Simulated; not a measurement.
**Geometry relaxation, with input and output: W8BC8 (part 2 of 2)**

W8BC8 (slab, 17 atoms in the cell); DFT r2SCAN, scalar-relativistic, plane waves, PAW, PAW set soft_1, no spin polarisation; cutoff 500 eV, 2×2×1 k-mesh, Fermi–Dirac smearing of 0.05 eV. The structure derives from an entry of the Crystallography Open Database. The input holds or restrains some coordinates. It belongs to a series of runs on one base structure; here: start relaxed.

Geometry of the input (Å; fractional positions):
```
5.7041  0.0000  0.0000
-2.8520  4.9399  0.0000
0.0000  0.0000  15.2011
W  0.0000  0.0000  0.0658
C  0.3333  0.1667  0.1579
W  0.0000  0.0000  0.2500
C  0.3333  0.1667  0.3422
W  -0.0000  0.5000  0.0658
C  0.3333  0.6667  0.1579
W  -0.0000  0.5000  0.2500
C  0.3333  0.6667  0.3422
W  0.5000  0.0000  0.0658
C  0.8333  0.1667  0.1579
W  0.5000  0.0000  0.2500
C  0.8333  0.1667  0.3422
W  0.5000  0.5000  0.0658
C  0.8333  0.6667  0.1579
W  0.5000  0.5000  0.2500
C  0.8333  0.6667  0.3422
B  0.6497  0.3211  0.3790
```

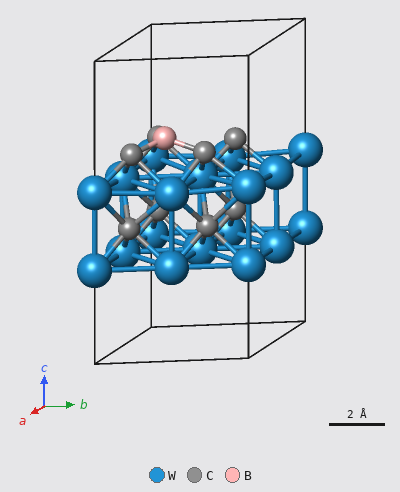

Figure 1. The geometry at step 3 of the log (ball-and-stick view of the cell of the calculation, with the vacuum cut short, seen slightly off an axis).

### The program's output, continued
```
SCF iter   1: F=-85343.117442 eV  HF=-85343.112698 eV  |F-HF|=4.74e-3  |Δ(HF+E_count)|=         —  Δρ=1.06e-3  dr2=1.31e-2  dr2_τ=4.01e-2  ethr=5.87e-5  ⟨swp⟩=3.0  Hψ=710  notcnv=0  defer=26
preconditioner: auto → LDOS  [metal: Δε(μ)=0.025 eV  Ē_g=7.904 eV  σ=0.050 eV  W_gap=0.12  n_scr=82 (ndim 8)  ℏωp=16.3 eV  f_vac=0.498  D(μ)=14.30/eV (n_scr^D=106)  β→1.0]
SCF iter   2: F=-85343.126742 eV  HF=-85343.127709 eV  |F-HF|=9.67e-4  |Δ(HF+E_count)|=   1.50e-2  Δρ=5.62e-4  dr2=1.84e-3  dr2_τ=1.65e-4  ethr=8.90e-6  ⟨swp⟩=2.0  Hψ=604  notcnv=0  defer=26
SCF iter   3: F=-85343.126837 eV  HF=-85343.127934 eV  |F-HF|=1.10e-3  |Δ(HF+E_count)|=   2.25e-4  Δρ=3.08e-4  dr2=1.29e-3  dr2_τ=2.51e-5  ethr=1.25e-6  ⟨swp⟩=2.0  Hψ=609  notcnv=0  defer=26
SCF iter   4: F=-85343.127763 eV  HF=-85343.127855 eV  |F-HF|=9.19e-5  |Δ(HF+E_count)|=   7.83e-5  Δρ=1.28e-4  dr2=1.37e-4  dr2_τ=5.82e-6  ethr=8.80e-7  ⟨swp⟩=2.0  Hψ=495  notcnv=0  defer=26
SCF iter   5: F=-85343.127817 eV  HF=-85343.127848 eV  |F-HF|=3.04e-5  |Δ(HF+E_count)|=   7.52e-6  Δρ=6.70e-5  dr2=4.45e-5  dr2_τ=1.16e-6  ethr=9.34e-8  ⟨swp⟩=3.0  Hψ=657  notcnv=0  defer=26
SCF iter   6: F=-85343.127572 eV  HF=-85343.127578 eV  |F-HF|=5.29e-6  |Δ(HF+E_count)|=   2.70e-4  Δρ=2.87e-5  dr2=8.48e-6  dr2_τ=1.06e-7  ethr=3.03e-8  ⟨swp⟩=2.0  Hψ=479  notcnv=0  defer=26
SCF iter   7: F=-85343.127576 eV  HF=-85343.127577 eV  |F-HF|=1.67e-6  |Δ(HF+E_count)|=   4.24e-7  Δρ=1.70e-5  dr2=2.88e-6  dr2_τ=3.88e-8  ethr=5.77e-9  ⟨swp⟩=2.0  Hψ=510  notcnv=0  defer=26
SCF iter   8: F=-85343.127576 eV  HF=-85343.127577 eV  |F-HF|=7.79e-7  |Δ(HF+E_count)|=   2.05e-8  Δρ=1.06e-5  dr2=1.11e-6  dr2_τ=3.97e-8  ethr=1.96e-9  ⟨swp⟩=2.5  Hψ=507  notcnv=0  defer=26
SCF iter   9: F=-85343.127577 eV  HF=-85343.127577 eV  |F-HF|=2.30e-7  |Δ(HF+E_count)|=   1.08e-7  Δρ=4.81e-6  dr2=2.56e-7  dr2_τ=1.07e-8  ethr=7.52e-10  ⟨swp⟩=2.2  Hψ=507  notcnv=0  defer=26
SCF iter  10: F=-85343.127577 eV  HF=-85343.127577 eV  |F-HF|=5.94e-8  |Δ(HF+E_count)|=   2.89e-8  Δρ=2.47e-6  dr2=4.78e-8  dr2_τ=2.50e-9  ethr=6.80e-11  ⟨swp⟩=5.0  Hψ=1279  notcnv=0
SCF 5 converged in 10 iterations: F = -85343.127577 eV  dr2 = 4.78e-8
relax step   5: F+E_penalty+E_count = -85343.12757707 eV  Δ(F+E_penalty+E_count) = -4.989e-3 eV  max|allowed force component| = 8.104e-2 eV/Å  Δτ_max = 0.0109 Å  (10 SCF iters, accepted)
SCF iter   1: F=-85343.122333 eV  HF=-85343.127237 eV  |F-HF|=4.90e-3  |Δ(HF+E_count)|=         —  Δρ=1.27e-3  dr2=1.14e-2  dr2_τ=1.03e-2  ethr=5.53e-5  ⟨swp⟩=3.0  Hψ=691  notcnv=0  defer=26
preconditioner: auto → LDOS  [metal: Δε(μ)=0.076 eV  Ē_g=7.906 eV  σ=0.050 eV  W_gap=0.32  n_scr=82 (ndim 8)  ℏωp=16.3 eV  f_vac=0.498  D(μ)=14.46/eV (n_scr^D=106)  β→1.0]
SCF iter   2: F=-85343.127138 eV  HF=-85343.129108 eV  |F-HF|=1.97e-3  |Δ(HF+E_count)|=   1.87e-3  Δρ=6.12e-4  dr2=2.81e-3  dr2_τ=1.35e-4  ethr=7.76e-6  ⟨swp⟩=2.5  Hψ=606  notcnv=0  defer=26
SCF iter   3: F=-85343.128181 eV  HF=-85343.128950 eV  |F-HF|=7.69e-4  |Δ(HF+E_count)|=   1.58e-4  Δρ=3.47e-4  dr2=1.06e-3  dr2_τ=3.35e-5  ethr=1.91e-6  ⟨swp⟩=3.5  Hψ=733  notcnv=0  defer=26
SCF iter   4: F=-85343.128640 eV  HF=-85343.128854 eV  |F-HF|=2.14e-4  |Δ(HF+E_count)|=   9.61e-5  Δρ=1.64e-4  dr2=2.76e-4  dr2_τ=5.80e-6  ethr=7.20e-7  ⟨swp⟩=2.0  Hψ=565  notcnv=0  defer=26
SCF iter   5: F=-85343.128823 eV  HF=-85343.128829 eV  |F-HF|=5.86e-6  |Δ(HF+E_count)|=   2.58e-5  Δρ=4.63e-5  dr2=1.40e-5  dr2_τ=4.29e-7  ethr=1.88e-7  ⟨swp⟩=2.0  Hψ=510  notcnv=0  defer=26
SCF iter   6: F=-85343.128535 eV  HF=-85343.128536 eV  |F-HF|=5.52e-7  |Δ(HF+E_count)|=   2.92e-4  Δρ=1.38e-5  dr2=1.49e-6  dr2_τ=8.79e-8  ethr=9.51e-9  ⟨swp⟩=3.2  Hψ=710  notcnv=0  defer=26
SCF iter   7: F=-85343.128536 eV  HF=-85343.128536 eV  |F-HF|=1.27e-7  |Δ(HF+E_count)|=   4.55e-7  Δρ=4.45e-6  dr2=1.78e-7  dr2_τ=1.60e-8  ethr=1.01e-9  ⟨swp⟩=2.5  Hψ=613  notcnv=0  defer=26
SCF iter   8: F=-85343.128536 eV  HF=-85343.128537 eV  |F-HF|=4.30e-8  |Δ(HF+E_count)|=   1.54e-8  Δρ=2.12e-6  dr2=3.88e-8  dr2_τ=2.40e-9  ethr=6.80e-11  ⟨swp⟩=5.0  Hψ=1301  notcnv=0
SCF 6 converged in 8 iterations: F = -85343.128536 eV  dr2 = 3.88e-8
relax step   6: F+E_penalty+E_count = -85343.12853646 eV  Δ(F+E_penalty+E_count) = -9.594e-4 eV  max|allowed force component| = 1.031e-2 eV/Å  Δτ_max = 0.0102 Å  (8 SCF iters, accepted)
iter 1 solved again at ethr=2.61e-11 eV; its pass at ethr=3.10e-3 eV (dr2=3.84e-8 eV) is discarded
SCF iter   1: F=-85343.128536 eV  HF=-85343.128537 eV  |F-HF|=4.31e-8  |Δ(HF+E_count)|=         —  Δρ=2.12e-6  dr2=3.89e-8  dr2_τ=2.40e-9  ethr=2.61e-11  ⟨swp⟩=1.8  Hψ=1041  notcnv=0  defer=26
preconditioner: auto → LDOS  [metal: Δε(μ)=0.075 eV  Ē_g=7.905 eV  σ=0.050 eV  W_gap=0.32  n_scr=82 (ndim 8)  ℏωp=16.3 eV  f_vac=0.498  D(μ)=14.50/eV (n_scr^D=106)  β→1.0]
SCF iter   2: F=-85343.128536 eV  HF=-85343.128536 eV  |F-HF|=2.57e-8  |Δ(HF+E_count)|=   7.48e-9  Δρ=1.41e-6  dr2=2.18e-8  dr2_τ=1.15e-9  ethr=2.61e-11  ⟨swp⟩=5.0  Hψ=1096  notcnv=0
SCF 7 converged in 2 iterations: F = -85343.128536 eV  dr2 = 2.18e-8
SCF converged after 2 iterations
Free energy (F): -85343.128536 eV
Harris-Foulkes:  -85343.128536 eV  (|F-HF|=2.57e-8)
Internal energy: -85343.023379 eV  (E = F + TS)
E sigma→0 (E₀):  -85343.075957 eV
Entropy (-TS):   -0.105158 eV (-6.186 meV/atom)
Fermi energy:    5.034973 eV
--- Per-component energies (eV) ---
  E_band       = -2830.017806
  E_kinetic    = 4126.637695
  E_local      = -75248.867002  (includes V_loc(G=0)·N_el)
  E_nonlocal   = -1.759957
  E_hartree    = 36075.803066
  E_xc         = -2404.012663
  E_vxc        = -2570.733508  (∫ρ·V_xc dr)
  E_paw        = -69752.416826  (= ΣΔE_a)
  E_vpaw       = -1421.887894  (= ΣTr[D̂ρ^β])
  E_aug_tail   = 0.000496  (compensation charges beyond the density's cutoff)
  E_vtau       = 134.970549  (kinetic-family band-sum trace: ∫τ·v_τ [+ j·A + Jᵃ·Aᵃ] dr)
  E_ewald      = 21866.513675
  E_core_change = -4.921864  (= ΣΔE_core)
  E_smearing   = -0.105158  (= −TS)
  E_closure    = 0.000000  (closes the sum)
  Σ components = -85343.128536   (vs F -85343.128536, Δ=0.00e0)
--- Forces (eV/Å), atoms counted from 1 ---
  atom   1  W      0.00173571    -0.00226002     0.89382279
  atom   2  C      0.00047117     0.00071213    -0.00185326
  atom   3  W      0.00156563    -0.00291847     0.00720950
  atom   4  C     -0.01031852    -0.00009415     0.00209667
  atom   5  W     -0.35546961    -0.20318410    -0.29726092
  atom   6  C     -0.00035038    -0.00066256     0.00167583
  atom   7  W     -0.00205395    -0.00289292    -0.00173934
  atom   8  C      0.00147024     0.00067062     0.00443510
  atom   9  W     -0.00072274     0.41113635    -0.30222713
  atom  10  C     -0.00009405     0.00034363    -0.00391604
  atom  11  W      0.00106720    -0.00224572    -0.00083037
  atom  12  C      0.00920269    -0.00296788    -0.00327342
  atom  13  W      0.35407799    -0.20312958    -0.28889332
  atom  14  C     -0.00013921     0.00064325    -0.00288349
  atom  15  W      0.00250024    -0.00325719    -0.00677046
  atom  16  C     -0.00283355     0.00841388     0.00407186
  atom  17  B     -0.00011887     0.00168800    -0.00342323
  max |Σ_I F_I| component: 2.41e-4 eV/Å
--- Relaxed structure (6 steps of the walk, 6 accepted, 0 SCFs on fresh bases) ---
  F+E_penalty+E_count = -85343.12853646 eV   max|allowed force component| = 1.031e-2 eV/Å
  atoms:
    - { symbol: W, position: [0.0, 0.0, 0.06578450000000001] }
    - { symbol: C, position: [0.3289504306473206, 0.16454287275716079, 0.15352723354804756] }
    - { symbol: W, position: [-1.5034203812910036e-5, 0.0001558451650101924, 0.26146795588711264] }
    - { symbol: C, position: [0.35170317422036146, 0.17563167417753867, 0.3388079932868538] }
    - { symbol: W, position: [5.551115123125783e-17, 0.5000000000000001, 0.06578450000000001] }
    - { symbol: C, position: [0.33334665958258697, 0.6666829862336271, 0.14991098302679154] }
    - { symbol: W, position: [0.005447647119810578, 0.5027903536071551, 0.25200766668973923] }
    - { symbol: C, position: [0.33325922528661667, 0.6670253709570575, 0.3267194725861091] }
    - { symbol: W, position: [0.5, 0.0, 0.06578450000000001] }
    - { symbol: C, position: [0.8355615305879851, 0.164496366752601, 0.15352351923115162] }
    - { symbol: W, position: [0.497318002694515, -0.0052964003718551315, 0.25195881381105184] }
    - { symbol: C, position: [0.8239977154802457, 0.17585893664013907, 0.338896261633831] }
    - { symbol: W, position: [0.5, 0.5000000000000001, 0.06578450000000001] }
    - { symbol: C, position: [0.8354803348405926, 0.6710354368227515, 0.1535361480430984] }
    - { symbol: W, position: [0.4972270139286534, 0.5028519418110329, 0.2521046662093601] }
    - { symbol: C, position: [0.8243531240145148, 0.6484078751121142, 0.33876193743156496] }
    - { symbol: B, position: [0.6666655404677488, 0.33333331117068593, 0.36217134305090626] }
settings of this run that can trade accuracy for cost: accuracy: low. Do not mix this run's numbers with those of runs without the same settings; the input reference describes each key
```

### Trajectory as extended XYZ (Å, eV, eV/Å), 6 frames, from step=1 to step=6
```
17
Lattice="5.7041 0.0000 0.0000 -2.8520 4.9399 0.0000 0.0000 0.0000 15.2011" Properties=species:S:1:pos:R:3:forces:R:3 step=1 energy=-85340.57757
W     0.0000    0.0000    1.0000   -0.0097  -0.0123   0.7249
C     1.4260    0.8233    2.4004    0.0219   0.0144  -1.8438
W     0.0000    0.0000    3.8008   -0.0120  -0.0066   5.4829
C     1.4260    0.8233    5.2011    1.8013   0.9576  -1.0017
W    -1.4260    2.4699    1.0000   -0.0088  -0.0080   0.3334
C     0.0000    3.2932    2.4004   -0.0330  -0.0306  -1.8130
W    -1.4260    2.4699    3.8008    0.8469   0.5269   4.0079
C     0.0000    3.2932    5.2011    0.0018   0.0081  -4.8913
W     2.8520    0.0000    1.0000   -0.0062   0.0007   0.3559
C     4.2780    0.8233    2.4004    0.0102   0.0059  -1.8378
W     2.8520    0.0000    3.8008    0.1005  -1.0185   3.8062
C     4.2780    0.8233    5.2011   -2.1546   0.9486  -1.2018
W     1.4260    2.4699    1.0000   -0.0010  -0.0100   0.3509
C     2.8520    3.2932    2.4004    0.0099   0.0159  -1.8323
W     1.4260    2.4699    3.8008   -0.8089   0.6208   3.8827
C     2.8520    3.2932    5.2011   -0.1826  -2.3290  -1.3263
B     2.7903    1.5862    5.7611    0.4243   0.3162  -3.1907
17
Lattice="5.7041 0.0000 0.0000 -2.8520 4.9399 0.0000 0.0000 0.0000 15.2011" Properties=species:S:1:pos:R:3:forces:R:3 step=2 energy=-85342.82460
W     0.0000    0.0000    1.0000   -0.0029  -0.0086   1.6096
C     1.4114    0.8154    2.3860   -0.0483  -0.0336  -1.0088
W    -0.0005    0.0000    3.9619    0.0242   0.0249   0.7040
C     1.4781    0.8501    5.1752    0.5614   0.2817   0.2070
W    -1.4260    2.4699    1.0000   -0.1989  -0.1136   0.7186
C    -0.0025    3.2907    2.3616    0.0070   0.0065  -1.4282
W    -1.4134    2.4774    3.8544    0.1813   0.1015   0.5102
C     0.0008    3.2948    5.0064    0.0227   0.0334  -0.5337
W     2.8520    0.0000    1.0000   -0.0007   0.2073   0.6704
C     4.2940    0.8159    2.3864    0.0332  -0.0383  -0.9995
W     2.8529   -0.0176    3.8448   -0.0369  -0.2246   0.4865
C     4.2181    0.8471    5.1677   -0.9378   0.4187   0.2380
W     1.4260    2.4699    1.0000    0.1853  -0.1069   0.6889
C     2.8531    3.3110    2.3870   -0.0113   0.0413  -1.0004
W     1.4118    2.4793    3.8482   -0.2119   0.0790   0.5030
C     2.8453    3.2284    5.1642   -0.0675  -1.0817   0.2059
B     2.8107    1.6057    5.6355    0.5015   0.4138  -1.5646
17
Lattice="5.7041 0.0000 0.0000 -2.8520 4.9399 0.0000 0.0000 0.0000 15.2011" Properties=species:S:1:pos:R:3:forces:R:3 step=3 energy=-85343.08217
W     0.0000    0.0000    1.0000   -0.0105  -0.0167   0.4933
C     1.4047    0.8118    2.3186   -0.0006   0.0002   0.1338
W     0.0039    0.0045    3.9518   -0.0525  -0.0429  -0.2220
C     1.5072    0.8664    5.1195   -0.0743  -0.0590   0.1482
W    -1.4260    2.4699    1.0000   -0.4357  -0.2457  -0.8362
C    -0.0010    3.2922    2.2650    0.0072   0.0062   0.0187
W    -1.3972    2.4868    3.8014   -0.2617  -0.1448   0.3199
C     0.0040    3.2997    4.9201    0.0266   0.0330   0.3933
W     2.8520    0.0000    1.0000    0.0111   0.4837  -0.9028
C     4.3006    0.8118    2.3205   -0.0106   0.0112   0.1126
W     2.8519   -0.0294    3.7916    0.0093   0.2597   0.3189
C     4.1946    0.8618    5.1030   -0.1106   0.0336   0.2982
W     1.4260    2.4699    1.0000    0.4298  -0.2292  -0.8721
C     2.8528    3.3188    2.3216    0.0034  -0.0215   0.1028
W     1.3989    2.4857    3.7960    0.2366  -0.1215   0.3209
C     2.8467    3.2030    5.0956   -0.0106  -0.1701   0.3328
B     2.8380    1.6318    5.4719    0.2434   0.2243  -0.1577
17
Lattice="5.7041 0.0000 0.0000 -2.8520 4.9399 0.0000 0.0000 0.0000 15.2011" Properties=species:S:1:pos:R:3:forces:R:3 step=4 energy=-85343.12259
W     0.0000    0.0000    1.0000   -0.0058  -0.0122   0.9709
C     1.4056    0.8126    2.3344    0.0301   0.0146   0.0305
W     0.0014    0.0026    3.9845    0.0316   0.0288  -0.1219
C     1.5078    0.8667    5.1676   -0.1011  -0.0632  -0.0637
W    -1.4260    2.4699    1.0000   -0.3535  -0.1999  -0.1248
C    -0.0005    3.2927    2.2797    0.0068   0.0064   0.0336
W    -1.4000    2.4858    3.8479    0.0045  -0.0102  -0.2620
C     0.0062    3.3026    4.9721   -0.0017   0.0019   0.1062
W     2.8520    0.0000    1.0000    0.0032   0.4130  -0.1950
C     4.2991    0.8135    2.3353   -0.0363   0.0139   0.0246
W     2.8533   -0.0239    3.8360   -0.0479  -0.0237  -0.2452
C     4.1944    0.8628    5.1568    0.0374  -0.0239   0.0340
W     1.4260    2.4699    1.0000    0.3581  -0.1986  -0.1634
C     2.8532    3.3163    2.3359   -0.0042  -0.0410   0.0219
W     1.4037    2.4852    3.8413   -0.0430  -0.0442  -0.2471
C     2.8476    3.2027    5.1505    0.0032   0.0179   0.0622
B     2.8445    1.6382    5.5053    0.1187   0.1205   0.1392
17
Lattice="5.7041 0.0000 0.0000 -2.8520 4.9399 0.0000 0.0000 0.0000 15.2011" Properties=species:S:1:pos:R:3:forces:R:3 step=5 energy=-85343.12758
W     0.0000    0.0000    1.0000   -0.0065  -0.0124   0.8923
C     1.4067    0.8132    2.3332    0.0000  -0.0007   0.0005
W     0.0022    0.0034    3.9736    0.0007   0.0003   0.0152
C     1.5075    0.8667    5.1582   -0.0394  -0.0236  -0.0526
W    -1.4260    2.4699    1.0000   -0.3542  -0.2001  -0.2548
C    -0.0003    3.2929    2.2793    0.0037   0.0037  -0.0063
W    -1.4004    2.4855    3.8371    0.0073  -0.0027  -0.0285
C     0.0057    3.3022    4.9668   -0.0034  -0.0014   0.0038
W     2.8520    0.0000    1.0000    0.0045   0.4124  -0.3212
C     4.2979    0.8139    2.3339   -0.0036   0.0017  -0.0026
W     2.8530   -0.0239    3.8262   -0.0212  -0.0112  -0.0051
C     4.1962    0.8628    5.1492   -0.0065   0.0068   0.0180
W     1.4260    2.4699    1.0000    0.3585  -0.1973  -0.2896
C     2.8529    3.3150    2.3346    0.0000  -0.0062  -0.0040
W     1.4037    2.4848    3.8314   -0.0223  -0.0190  -0.0122
C     2.8484    3.2048    5.1435    0.0044  -0.0312   0.0412
B     2.8473    1.6410    5.5047    0.0782   0.0810   0.0059
17
Lattice="5.7041 0.0000 0.0000 -2.8520 4.9399 0.0000 0.0000 0.0000 15.2011" Properties=species:S:1:pos:R:3:forces:R:3 step=6 energy=-85343.12854
W     0.0000    0.0000    1.0000    0.0017  -0.0023   0.8938
C     1.4071    0.8128    2.3338    0.0005   0.0007  -0.0019
W    -0.0005    0.0008    3.9746    0.0016  -0.0029   0.0072
C     1.5052    0.8676    5.1503   -0.0103  -0.0001   0.0021
W    -1.4260    2.4699    1.0000   -0.3555  -0.2032  -0.2973
C     0.0000    3.2933    2.2788   -0.0003  -0.0006   0.0017
W    -1.4029    2.4837    3.8308   -0.0021  -0.0029  -0.0017
C    -0.0014    3.2950    4.9665    0.0014   0.0006   0.0044
W     2.8520    0.0000    1.0000   -0.0007   0.4111  -0.3022
C     4.2969    0.8126    2.3337   -0.0001   0.0003  -0.0039
W     2.8518   -0.0262    3.8301    0.0011  -0.0023  -0.0008
C     4.1986    0.8687    5.1516    0.0092  -0.0030  -0.0033
W     1.4260    2.4699    1.0000    0.3541  -0.2031  -0.2889
C     2.8518    3.3148    2.3339   -0.0002   0.0007  -0.0029
W     1.4021    2.4840    3.8323    0.0025  -0.0033  -0.0068
C     2.8529    3.2030    5.1496   -0.0028   0.0084   0.0041
B     2.8520    1.6466    5.5054   -0.0001   0.0017  -0.0034
```

### Results in brief

| quantity | value |
| --- | --- |
| outcome | converged under the restraints of the input |
| electrons treated | 147 |
| free energy | −85343.1285 eV |
| Fermi energy | 5.035 eV |
| final volume | 428.33 Å³ |
| largest force (length of the vector) at the end, held atoms and coordinates included | 0.894 eV/Å |
| hardware | 2 threads of Arm Neoverse V1, 24 GiB of memory available, shared host |
| wall time | 2.1 min (CPU time 4.1 min) |
| peak memory | 1.3 GiB |

The input asks for low accuracy. Spin–orbit coupling is left out, which matters for W. The k-point mesh may be coarse for a cell of this size, so the results may not be converged.
